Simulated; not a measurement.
```cif
data_structure
_symmetry_space_group_name_H-M 'P 1'
_symmetry_Int_Tables_number 1
_cell_length_a 7.7359
_cell_length_b 7.7359
_cell_length_c 7.7359
_cell_angle_alpha 60.000
_cell_angle_beta 60.000
_cell_angle_gamma 60.000
_cell_volume 327.35
loop_
_atom_site_label
_atom_site_type_symbol
_atom_site_fract_x
_atom_site_fract_y
_atom_site_fract_z
_atom_site_occupancy
Si1 Si 0.09811 0.09811 0.09811 1
Si2 Si 0.09811 0.70568 0.09811 1
Si3 Si 0.70568 0.09811 0.09811 1
Si4 Si 0.62740 0.62740 0.11779 1
Si5 Si 0.09811 0.09811 0.70568 1
Si6 Si 0.11779 0.62740 0.62740 1
Si7 Si 0.62740 0.11779 0.62740 1
Si8 Si 0.62740 0.62740 0.62740 1
Si9 Si 0.25834 0.74166 0.25834 1
Si10 Si 0.74166 0.74166 0.25834 1
Si11 Si 0.74166 0.25834 0.25834 1
Si12 Si 0.25834 0.74166 0.74166 1
Si13 Si 0.25834 0.25834 0.74166 1
Si14 Si 0.75000 0.75000 0.75000 1
Si15 Si 0.74166 0.25834 0.74166 1
```

Theory: DFT PBE, scalar-relativistic, plane waves, PAW.

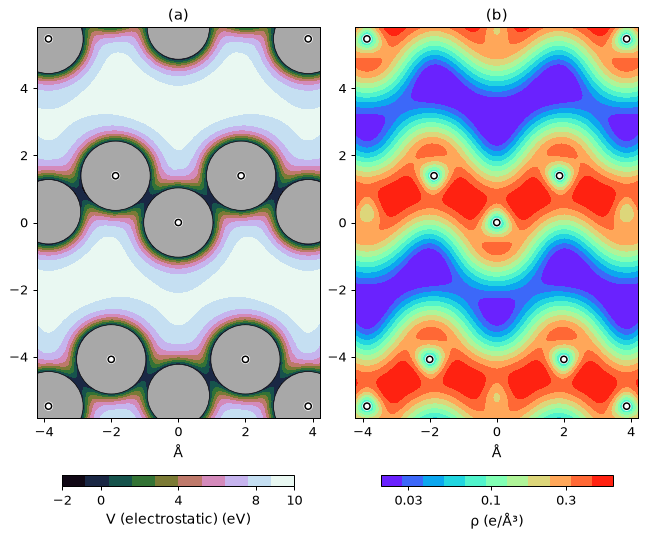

Si (cell charge +2, with a compensating background) (cell with a defect). (a) electrostatic potential (local pseudopotential plus Hartree) felt by an electron; (b) valence pseudo-density on the (11̄0) plane of the calculation cell. Circles mark the nuclei in the plane (Si). Grey discs cover the atomic cores in the potential map.

> What do the fields say about this system?

Atoms in the plane: Si. Atoms just off the plane (Si, 0.4 Å away) can leave unmarked features too. Si–Si (2.33 Å): the density is about 0.58 e/Å³ at the midpoint. Between the atoms the lowest density in this plane is 0.01 e/Å³. Outside the cores the potential energy rises away from the atoms and is highest about 2.4 Å from the nearest atoms; its zero is arbitrary.

> Metal or insulator at this level of theory?

It is gapped, with a Kohn–Sham gap of 1.4 eV on the k-point mesh (the band edges may lie off the mesh, which would make the gap smaller).

Run time: the PBE relaxation behind this (15 atoms in its input) took 52 s (wall time) on 8 threads of Intel Xeon at 2.5 GHz (Skylake/Cascade Lake), with a peak memory of 0.65 GiB. Command: `dft run input.yaml --threads 8 --pin off --max-ram 20480MiB --backend cpu --events-out ev --progress --plain --runs-dir out`. The host was shared, so the time is rough. The program was a development build.
